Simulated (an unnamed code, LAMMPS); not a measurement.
# Amorphous Hg30S21Se9 (60 atoms): a short ab initio trajectory

How do the atoms of amorphous Hg30S21Se9 (60 atoms) move, and what local order do they keep?

Main program and level: unnamed code; Kohn-Sham DFT, LDA, PAW (set soft_2), plane waves.

**1. The starting structure**

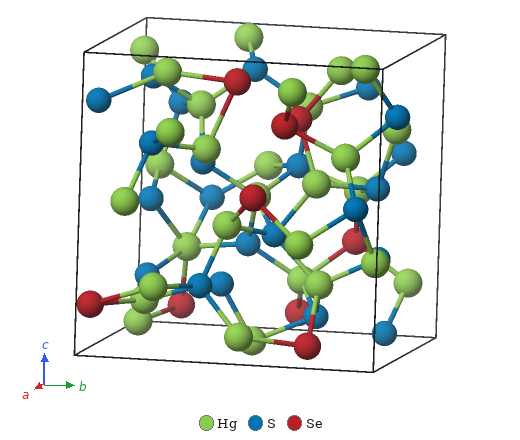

The cell as given, slightly off an axis (mercury green, sulfur blue, selenium red). Some periodic images of atoms are drawn too.

The cell holds 60 atoms: 30 Hg, 21 S and 9 Se. Cell: a = 11.895 Å, b = 11.895 Å, c = 11.895 Å, α = 90.0°, β = 90.0°, γ = 90.0°. 60 atoms (30 Hg, 21 S, 9 Se) placed at random at 7.3 g/cm³, melted at 2500 K for 10 ps at fixed volume with the Stillinger-Weber II-VI potential (Zhou et al., Phys. Rev. B 88, 085309 (2013)). Quenched from 2500 K to 300 K at 3 K/ps and fixed volume, held 5 ps, then minimised at fixed cell.

Before any run, some limits are plain. The quench rate of 3 K/ps is many orders above laboratory rates, so the cell is likely richer in defects and strain than a real sample. The starting topology of bonds comes from the classical model, and needn't be the one that DFT or experiment would give. The Brillouin zone is sampled at Γ only, in a cell whose shortest periodic width is 12 Å. The levels lack spin–orbit coupling, which is large for the heavy elements here.

**2. The classical run that made the cell**

A classical potential makes the cell.

This step: classical MD, Stillinger-Weber II-VI potential (Zhou et al., Phys. Rev. B 88, 085309 (2013)) (LAMMPS 22 Jul 2025 - Update 4).

Contents of in.lmp:

```
# melt-quench of Hg30S21Se9
units metal
atom_style atomic
boundary p p p
region box block 0 11.8949 0 11.8949 0 11.8949
create_box 3 box
mass 1 200.5920   # Hg
mass 2 32.0600   # S
mass 3 78.9710   # Se
create_atoms 1 random 30 323401 NULL overlap 2.19 maxtry 2000
create_atoms 2 random 21 323408 NULL overlap 2.19 maxtry 2000
create_atoms 3 random 9 323415 NULL overlap 2.19 maxtry 2000
pair_style sw
pair_coeff * * CdTeZnSeHgS0.sw Hg S Se
neigh_modify delay 0 every 1 check yes
thermo_style custom step time temp pe press density
thermo_modify norm yes
timestep 0.001
thermo 100
min_style cg
minimize 1e-4 1e-4 200 2000
reset_timestep 0
velocity all create 2500 323402 mom yes dist gaussian
fix lim all nve/limit 0.05
fix lan all langevin 2500 2500 0.1 323403 zero yes
thermo 500
run 1000 post no
unfix lim
unfix lan
thermo 1666
fix md all nvt temp 2500 2500 0.1
run 10000 post no
unfix md
thermo 73333
fix md all nvt temp 2500 300 0.1
run 733333 post no
unfix md
thermo 2500
fix md all nvt temp 300 300 0.1
run 5000 post no
unfix md
thermo 100
min_style cg
minimize 0 1e-3 2000 20000
write_dump all custom glass.dump id type xs ys zs modify sort id
```

The run is started by

```console
$ lmp -in in.lmp -log none -nocite
```

Log:

```text
LAMMPS (22 Jul 2025 - Update 4)
Created orthogonal box = (0 0 0) to (11.8949 11.8949 11.8949)
Created 30 atoms
Created 21 atoms
Created 9 atoms
   Step          Time           Temp          PotEng         Press         Density
         0   0              0             -0.066697381    275002.4       7.3030053
        85   0.085          0             -1.5577504     -7706.2654      7.3030053
Minimization stats:
  Stopping criterion = energy tolerance
  Energy initial, next-to-last, final =
    -0.066697380772747  -1.55763314052916  -1.55775044199162
  Force two-norm initial, final = 59.023999 0.30854064
  Iterations, force evaluations = 85 135
   Step          Time           Temp          PotEng         Press         Density
         0   0              2500          -1.5577504      4393.9573      7.3030053
       500   0.5            2479.461      -1.2338964      24359.966      7.3030053
[... 10 lines left out ...]
[... 1 line left out ...]
   Step          Time           Temp          PotEng         Press         Density
[... 12 lines left out ...]
   Step          Time           Temp          PotEng         Press         Density
[... 2 lines left out ...]
    747500   747.5          306.75076     -1.6803801      4718.0977      7.3030053
    749333   749.333        344.56418     -1.6798716      4834.8189      7.3030053
   Step          Time           Temp          PotEng         Press         Density
    749333   749.333        344.56418     -1.6798716      4834.8188      7.3030053
    749381   749.381        344.56418     -1.7168023      2398.4014      7.3030053
Minimization stats:
  Stopping criterion = force tolerance
  Energy initial, next-to-last, final =
     -1.67987156931593   -1.7168023073923  -1.71680230894358
  Force two-norm initial, final = 6.6677069 0.00099483049
  Iterations, force evaluations = 48 96
```

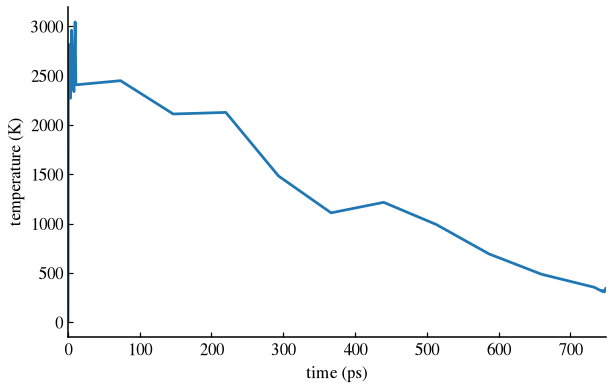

Temperature against time.

**3. Dynamics started at 400 K**

Without a thermostat the total energy must stay constant, which tests forces and time step. The time step is 2.0 fs.

Contents of input.yaml:

```yaml
crystal:
  lattice:
    - [11.8949, 0.0, 0.0]
    - [0.0, 11.8949, 0.0]
    - [0.0, 0.0, 11.8949]
  atoms:
    - { symbol: Hg, position: [0.57487, 0.70301, 0.55582] }
    - { symbol: Hg, position: [0.74074, 0.44256, 0.42408] }
    - { symbol: Hg, position: [0.07557, 0.43817, 0.54562] }
    - { symbol: Hg, position: [0.92845, 0.72315, 0.39652] }
    - { symbol: Hg, position: [0.98642, 0.69718, 0.90521] }
    - { symbol: Hg, position: [0.34552, 0.26286, 0.76655] }
    - { symbol: Hg, position: [0.29271, 0.61095, 0.77381] }
    - { symbol: Hg, position: [0.12171, 0.36828, 0.96942] }
    - { symbol: Hg, position: [0.77844, 0.94983, 0.33049] }
    - { symbol: Hg, position: [0.6599, 0.2114, 0.90788] }
    - { symbol: Hg, position: [0.76868, 0.83723, 0.67136] }
    - { symbol: Hg, position: [0.21579, 0.58918, 0.19253] }
    - { symbol: Hg, position: [0.66553, 0.35005, 0.66235] }
    - { symbol: Hg, position: [0.40316, 0.46919, 0.48214] }
    - { symbol: Hg, position: [0.3581, 0.07686, 0.04434] }
    - { symbol: Hg, position: [0.99561, 0.29539, 0.75175] }
    - { symbol: Hg, position: [0.84022, 0.90881, 0.97662] }
    - { symbol: Hg, position: [0.25588, 0.77754, 0.50193] }
    - { symbol: Hg, position: [0.96134, 0.24799, 0.23568] }
    - { symbol: Hg, position: [0.18737, 0.09776, 0.54325] }
    - { symbol: Hg, position: [0.11434, 0.92439, 0.18905] }
    - { symbol: Hg, position: [0.47237, 0.48332, 0.01444] }
    - { symbol: Hg, position: [0.24787, 0.21007, 0.28464] }
    - { symbol: Hg, position: [0.89624, 0.13054, 0.5035] }
    - { symbol: Hg, position: [0.69383, 0.16498, 0.15856] }
    - { symbol: Hg, position: [0.52979, 0.76504, 0.92853] }
    - { symbol: Hg, position: [0.51299, 0.9527, 0.74145] }
    - { symbol: Hg, position: [0.80657, 0.50664, 0.06636] }
    - { symbol: Hg, position: [0.57185, 0.72088, 0.2237] }
    - { symbol: Hg, position: [0.0979, 0.01649, 0.90511] }
    - { symbol: S, position: [0.44732, 0.88071, 0.53557] }
    - { symbol: S, position: [0.12625, 0.89986, 0.61729] }
    - { symbol: S, position: [0.07097, 0.25219, 0.42934] }
    - { symbol: S, position: [0.90079, 0.90369, 0.52087] }
    - { symbol: S, position: [0.48087, 0.12829, 0.21318] }
    - { symbol: S, position: [0.26429, 0.88186, 0.03781] }
    - { symbol: S, position: [0.50836, 0.3817, 0.20071] }
    - { symbol: S, position: [0.76915, 0.36368, 0.22382] }
    - { symbol: S, position: [0.15881, 0.15679, 0.74853] }
    - { symbol: S, position: [0.56667, 0.91503, 0.31829] }
    - { symbol: S, position: [0.39988, 0.6792, 0.09797] }
    - { symbol: S, position: [0.28534, 0.42083, 0.31054] }
    - { symbol: S, position: [0.38947, 0.11373, 0.45378] }
    - { symbol: S, position: [0.46569, 0.29916, 0.59371] }
    - { symbol: S, position: [0.72882, 0.99839, 0.81049] }
    - { symbol: S, position: [0.30694, 0.43094, 0.88877] }
    - { symbol: S, position: [0.24392, 0.57383, 0.57172] }
    - { symbol: S, position: [0.81482, 0.19709, 0.69046] }
    - { symbol: S, position: [0.1672, 0.78305, 0.83143] }
    - { symbol: S, position: [0.46643, 0.12447, 0.8677] }
    - { symbol: S, position: [0.57164, 0.56641, 0.38105] }
    - { symbol: Se, position: [0.51916, 0.62562, 0.75795] }
    - { symbol: Se, position: [0.81309, 0.63999, 0.77149] }
    - { symbol: Se, position: [0.90397, 0.02778, 0.15913] }
    - { symbol: Se, position: [0.13352, 0.74903, 0.31968] }
    - { symbol: Se, position: [0.66567, 0.4463, 0.88924] }
    - { symbol: Se, position: [0.72244, 0.72025, 0.03904] }
    - { symbol: Se, position: [0.03203, 0.54468, 0.06097] }
    - { symbol: Se, position: [0.14045, 0.17496, 0.07834] }
    - { symbol: Se, position: [0.89197, 0.5577, 0.53816] }
kpoints:
  mp_grid: { grid: [1, 1, 1] }
hamiltonian:
  xc: lda
scf:
  occupations: { method: fermi_dirac, width: 0.025 }
output:
  forces: true
md:
  timestep: 2.0
  n_steps: 54
  ensemble: nve
  temperature: 400
  initial_velocities: maxwell_boltzmann
  seed: 1719
```

The run is started by

```console
$ dft run input.yaml --threads 4 --pin off --max-ram 8192MiB --backend cpu --events-out ev --progress --plain --runs-dir out
```

Log:

```text
Warning: md: disabling space-group detection — thermal motion breaks the input geometry's symmetry, so no spatial operation reduces the k-mesh or symmetrises the density; time reversal is kept, so that k and −k are solved as one point where they differ and the mesh holds both, and exact exchange and, on two spinor components, a DFT+U term hold to it where the run has them: [...]
Engine: dft, x86_64-unknown-linux-gnu
Pseudopotentials: kind: paw
Pseudopotential: Hg, paw, valence charge 20, recommended cutoff 420 eV (normal), Hg.paw
Pseudopotential: S, paw, valence charge 6, recommended cutoff 420 eV (normal), S.paw
Pseudopotential: Se, paw, valence charge 16, recommended cutoff 420 eV (normal), Se.paw
[... 3 lines on functional and potentials left out ...]
Crystal: 60 atoms, lattice volume = 1682.993 Å³
Basis set: ecut = 420 eV, 32987 PW (Γ)
Bands: 522, of which v1, the nominal top of the filled ones, is band 435 counted from 1 (434 counted from 0)
Symmetry: 1 space group operations
k-points: 1
[... 10 lines on functional and potentials left out ...]
Initial density: superposition of atomic densities (neutral atoms: chi_scale 0, normalization atom), corrected by the library's trained network
Initial wavefunctions: pseudopotential atomic-orbital guess
Functional: x = slater, c = lda
SCF iter   1: F=—  HF=-472370.804050 eV  |F-HF|=—  |Δ(HF+E_count)|=         —  Δρ=7.93e-3  dr2=2.89e0  ethr=1.77e-3  ⟨swp⟩=6.0  Hψ=1842  notcnv=0  defer=13
preconditioner: auto → LDOS  [insulator: Δε(μ)=0.070 eV  Ē_g=9.718 eV  σ=0.025 eV  W_gap=0.61  n_scr=436 (ndim 8)  ℏωp=21.0 eV  f_vac=0.148  D(μ)=27.75/eV (n_scr^D=146)  ε∞_Penn≈5.7  β→1.0]
SCF iter   2: F=—  HF=-472370.533912 eV  |F-HF|=—  |Δ(HF+E_count)|=   2.70e-1  Δρ=3.94e-3  dr2=3.79e-1  ethr=3.32e-4  ⟨swp⟩=3.0  Hψ=884  notcnv=0  defer=74
SCF iter   3: F=—  HF=-472370.457198 eV  |F-HF|=—  |Δ(HF+E_count)|=   7.67e-2  Δρ=1.75e-3  dr2=1.37e-1  ethr=4.35e-5  ⟨swp⟩=2.0  Hψ=797  notcnv=0  defer=74
SCF iter   4: F=—  HF=-472370.437167 eV  |F-HF|=—  |Δ(HF+E_count)|=   2.00e-2  Δρ=6.72e-4  dr2=2.46e-2  ethr=1.57e-5  ⟨swp⟩=2.0  Hψ=602  notcnv=0  defer=74
SCF iter   5: F=—  HF=-472370.434456 eV  |F-HF|=—  |Δ(HF+E_count)|=   2.71e-3  Δρ=2.93e-4  dr2=4.24e-3  ethr=2.83e-6  ⟨swp⟩=2.0  Hψ=532  notcnv=0  defer=74
SCF iter   6: F=—  HF=-472370.433907 eV  |F-HF|=—  |Δ(HF+E_count)|=   5.49e-4  Δρ=1.92e-4  dr2=1.75e-3  ethr=4.87e-7  ⟨swp⟩=2.0  Hψ=661  notcnv=0  defer=74
SCF iter   7: F=—  HF=-472370.433687 eV  |F-HF|=—  |Δ(HF+E_count)|=   2.20e-4  Δρ=1.22e-4  dr2=7.45e-4  ethr=2.02e-7  ⟨swp⟩=2.0  Hψ=539  notcnv=0  defer=74
SCF iter   8: F=—  HF=-472370.433544 eV  |F-HF|=—  |Δ(HF+E_count)|=   1.43e-4  Δρ=7.24e-5  dr2=2.81e-4  ethr=8.56e-8  ⟨swp⟩=2.0  Hψ=704  notcnv=0  defer=74
SCF iter   9: F=—  HF=-472370.433508 eV  |F-HF|=—  |Δ(HF+E_count)|=   3.63e-5  Δρ=3.98e-5  dr2=8.12e-5  ethr=3.23e-8  ⟨swp⟩=2.0  Hψ=650  notcnv=0  defer=74
SCF iter  10: F=—  HF=-472370.433361 eV  |F-HF|=—  |Δ(HF+E_count)|=   1.47e-4  Δρ=2.04e-5  dr2=2.17e-5  ethr=9.33e-9  ⟨swp⟩=2.0  Hψ=704  notcnv=0  defer=74
SCF iter  11: F=—  HF=-472370.432712 eV  |F-HF|=—  |Δ(HF+E_count)|=   6.48e-4  Δρ=1.09e-5  dr2=5.68e-6  ethr=2.50e-9  ⟨swp⟩=2.0  Hψ=628  notcnv=0  defer=74
SCF iter  12: F=—  HF=-472370.432712 eV  |F-HF|=—  |Δ(HF+E_count)|=   7.34e-7  Δρ=5.04e-6  dr2=1.16e-6  ethr=6.52e-10  ⟨swp⟩=2.0  Hψ=555  notcnv=0  defer=74
SCF iter  13: F=—  HF=-472370.432711 eV  |F-HF|=—  |Δ(HF+E_count)|=   1.38e-7  Δρ=2.75e-6  dr2=3.14e-7  ethr=1.34e-10  ⟨swp⟩=2.0  Hψ=538  notcnv=0  defer=74
SCF iter  14: F=—  HF=-472370.432711 eV  |F-HF|=—  |Δ(HF+E_count)|=   3.07e-8  Δρ=1.57e-6  dr2=1.20e-7  ethr=3.61e-11  ⟨swp⟩=2.0  Hψ=539  notcnv=0  defer=74
SCF iter  15: F=-472370.432711 eV  HF=-472370.432711 eV  |F-HF|=3.00e-8  |Δ(HF+E_count)|=   1.12e-8  Δρ=8.10e-7  dr2=3.44e-8  ethr=6.90e-12  ⟨swp⟩=3.0  Hψ=1368  notcnv=0
SCF 1 converged in 15 iterations: F = -472370.432711 eV  dr2 = 3.44e-8
  greatest PAW one-centre occupation: 1.000 electrons in one spin orbital (limit 2), on the Hg atom at site 5 (counted from 0), in its partial waves of l = 0
md step     0: t =     0.00 fs  T =   400.0 K  F+E_penalty+E_count = -472370.43271133 eV  E_kin = 3.050536 eV  conserved = -472367.38217535 eV  (15 SCF iters)
[... from here on, the SCF cycles and remarks between the steps are left out ...]
md step     1: t =     2.00 fs  T =   401.5 K  F+E_penalty+E_count = -472370.44388240 eV  E_kin = 3.061704 eV  conserved = -472367.38217810 eV  (12 SCF iters)
md step     2: t =     4.00 fs  T =   402.9 K  F+E_penalty+E_count = -472370.45501024 eV  E_kin = 3.072840 eV  conserved = -472367.38217069 eV  (12 SCF iters)
md step     3: t =     6.00 fs  T =   404.4 K  F+E_penalty+E_count = -472370.46625271 eV  E_kin = 3.084101 eV  conserved = -472367.38215213 eV  (12 SCF iters)
md step     4: t =     8.00 fs  T =   405.9 K  F+E_penalty+E_count = -472370.47796548 eV  E_kin = 3.095843 eV  conserved = -472367.38212242 eV  (12 SCF iters)
md step     5: t =    10.00 fs  T =   407.6 K  F+E_penalty+E_count = -472370.49070135 eV  E_kin = 3.108620 eV  conserved = -472367.38208156 eV  (4 SCF iters)
md step     6: t =    12.00 fs  T =   409.5 K  F+E_penalty+E_count = -472370.50520372 eV  E_kin = 3.123174 eV  conserved = -472367.38202971 eV  (3 SCF iters)
md step     7: t =    14.00 fs  T =   411.8 K  F+E_penalty+E_count = -472370.52239360 eV  E_kin = 3.140424 eV  conserved = -472367.38196920 eV  (3 SCF iters)
md step     8: t =    16.00 fs  T =   414.5 K  F+E_penalty+E_count = -472370.54334935 eV  E_kin = 3.161447 eV  conserved = -472367.38190248 eV  (3 SCF iters)
md step     9: t =    18.00 fs  T =   418.0 K  F+E_penalty+E_count = -472370.56927869 eV  E_kin = 3.187448 eV  conserved = -472367.38183058 eV  (4 SCF iters)
md step    10: t =    20.00 fs  T =   422.2 K  F+E_penalty+E_count = -472370.60148234 eV  E_kin = 3.219725 eV  conserved = -472367.38175684 eV  (12 SCF iters)
md step    11: t =    22.00 fs  T =   427.4 K  F+E_penalty+E_count = -472370.64131071 eV  E_kin = 3.259626 eV  conserved = -472367.38168459 eV  (4 SCF iters)
md step    12: t =    24.00 fs  T =   433.8 K  F+E_penalty+E_count = -472370.69011699 eV  E_kin = 3.308501 eV  conserved = -472367.38161580 eV  (4 SCF iters)
md step    13: t =    26.00 fs  T =   441.6 K  F+E_penalty+E_count = -472370.74921027 eV  E_kin = 3.367656 eV  conserved = -472367.38155405 eV  (3 SCF iters)
md step    14: t =    28.00 fs  T =   450.8 K  F+E_penalty+E_count = -472370.81981562 eV  E_kin = 3.438314 eV  conserved = -472367.38150209 eV  (3 SCF iters)
md step    15: t =    30.00 fs  T =   461.8 K  F+E_penalty+E_count = -472370.90304709 eV  E_kin = 3.521587 eV  conserved = -472367.38146033 eV  (3 SCF iters)
md step    16: t =    32.00 fs  T =   474.5 K  F+E_penalty+E_count = -472370.99989894 eV  E_kin = 3.618470 eV  conserved = -472367.38142861 eV  (4 SCF iters)
md step    17: t =    34.00 fs  T =   489.1 K  F+E_penalty+E_count = -472371.11125531 eV  E_kin = 3.729849 eV  conserved = -472367.38140673 eV  (4 SCF iters)
md step    18: t =    36.00 fs  T =   505.7 K  F+E_penalty+E_count = -472371.23790762 eV  E_kin = 3.856513 eV  conserved = -472367.38139508 eV  (4 SCF iters)
md step    19: t =    38.00 fs  T =   524.4 K  F+E_penalty+E_count = -472371.38054982 eV  E_kin = 3.999149 eV  conserved = -472367.38140069 eV  (4 SCF iters)
md step    20: t =    40.00 fs  T =   545.2 K  F+E_penalty+E_count = -472371.53969183 eV  E_kin = 4.158246 eV  conserved = -472367.38144557 eV  (10 SCF iters)
md step    21: t =    42.00 fs  T =   568.3 K  F+E_penalty+E_count = -472371.71539325 eV  E_kin = 4.333819 eV  conserved = -472367.38157462 eV  (4 SCF iters)
md step    22: t =    44.00 fs  T =   593.3 K  F+E_penalty+E_count = -472371.90666898 eV  E_kin = 4.524798 eV  conserved = -472367.38187092 eV  (4 SCF iters)
md step    23: t =    46.00 fs  T =   619.9 K  F+E_penalty+E_count = -472372.11037578 eV  E_kin = 4.727905 eV  conserved = -472367.38247029 eV  (5 SCF iters)
[...]
md step    47: t =    94.00 fs  T =   734.7 K  F+E_penalty+E_count = -472372.98668061 eV  E_kin = 5.602879 eV  conserved = -472367.38380205 eV  (6 SCF iters)
md step    48: t =    96.00 fs  T =   759.0 K  F+E_penalty+E_count = -472373.17497858 eV  E_kin = 5.788688 eV  conserved = -472367.38629013 eV  (5 SCF iters)
md step    49: t =    98.00 fs  T =   780.3 K  F+E_penalty+E_count = -472373.33843568 eV  E_kin = 5.950718 eV  conserved = -472367.38771753 eV  (5 SCF iters)
md step    50: t =   100.00 fs  T =   795.1 K  F+E_penalty+E_count = -472373.45201268 eV  E_kin = 6.063670 eV  conserved = -472367.38834299 eV  (13 SCF iters)
md step    51: t =   102.00 fs  T =   801.8 K  F+E_penalty+E_count = -472373.50341310 eV  E_kin = 6.114739 eV  conserved = -472367.38867378 eV  (5 SCF iters)
md step    52: t =   104.00 fs  T =   799.5 K  F+E_penalty+E_count = -472373.48634110 eV  E_kin = 6.097285 eV  conserved = -472367.38905631 eV  (4 SCF iters)
md step    53: t =   106.00 fs  T =   787.6 K  F+E_penalty+E_count = -472373.39582837 eV  E_kin = 6.006352 eV  conserved = -472367.38947623 eV  (5 SCF iters)
md step    54: t =   108.00 fs  T =   765.7 K  F+E_penalty+E_count = -472373.22889678 eV  E_kin = 5.839445 eV  conserved = -472367.38945134 eV  (14 SCF iters)
SCF converged after 14 iterations
Free energy (F): -472373.228897 eV
Harris-Foulkes:  -472373.228897 eV  (|F-HF|=3.96e-8)
Internal energy: -472373.177787 eV  (E = F + TS)
E sigma→0 (E₀):  -472373.203342 eV
Entropy (-TS):   -0.051110 eV (-0.852 meV/atom)
Fermi energy:    7.554507 eV
--- Per-component energies (eV) ---
  E_band       = -19433.252183
  E_kinetic    = 21391.568566
  E_local      = -139422.263680  (includes V_loc(G=0)·N_el)
  E_nonlocal   = -2248.860622
  E_hartree    = 61496.490738
  E_xc         = -9481.313744
  E_vxc        = -10535.258625  (∫ρ·V_xc dr)
  E_paw        = -318039.664470  (= ΣΔE_a)
  E_vpaw       = -11611.440262  (= ΣTr[D̂ρ^β])
  E_aug_tail   = 0.020096  (compensation charges beyond the density's cutoff)
  E_ewald      = -86109.610861
  E_core_change = 40.456191  (= ΣΔE_core)
  E_smearing   = -0.051110  (= −TS)
  E_closure    = 0.000000  (closes the sum)
  Σ components = -472373.228897   (vs F -472373.228897, Δ=0.00e0)
--- Forces (eV/Å), atoms counted from 1 ---
  atom   1  Hg    -0.65084589     0.78510469     1.18894780
  atom   2  Hg     0.08893868     0.24374339    -0.02259941
  atom   3  Hg    -0.18266084     0.64067202     0.62337939
  atom   4  Hg     0.11386829    -0.01994316     0.27385669
  atom   5  Hg     0.41919261     0.37190765     0.26420892
  atom   6  Hg     0.20318043     0.60908301    -0.10839811
  atom   7  Hg     0.06523638    -0.26531298     0.02142284
  atom   8  Hg     0.18452916     0.43899213    -0.24057897
  atom   9  Hg    -0.85309672    -0.09940946    -0.05448083
  atom  10  Hg     0.11598858    -0.83353542     0.05923896
  atom  11  Hg    -0.11928438     0.60859489    -0.01149442
  atom  12  Hg     0.04200516     0.77576659    -0.45446461
  atom  13  Hg    -0.46735965     0.40957666    -0.05895674
  atom  14  Hg     0.33944824     0.15169675    -0.22929092
[...]
atom  59  Se     0.02167698    -0.34700929    -0.94951274
  atom  60  Se    -0.00237050    -0.06202013     0.35972092
  max |Σ_I F_I| component: 4.42e-5 eV/Å
--- MD trajectory: 54 steps, t = 0.0 → 108.0 fs ---
  final state: T = 765.7 K   F+E_penalty+E_count = -472373.22889678 eV   E_kin = 5.839445 eV
  conserved energy: peak-to-peak 2.739e-2 eV (4.565e-4 eV/atom) over 108.0 fs
```

Run time: 6.2 min. Hardware: 4 threads of Intel Xeon 6975P-C (Granite Rapids), shared host; peak memory 2.6 GiB.

The program notes that it switched symmetry off.

[end of part 1 of 3]

[Logs are printed without paths, hosts, clocks, repeated set-up lines and the standing remarks that a program may print on its own settings, such as how far it seeks lower states.]

[Hosts, paths, dates, database ids (printed as entryN), source tags and the programs' standing remarks are cut or masked in the printed files.]
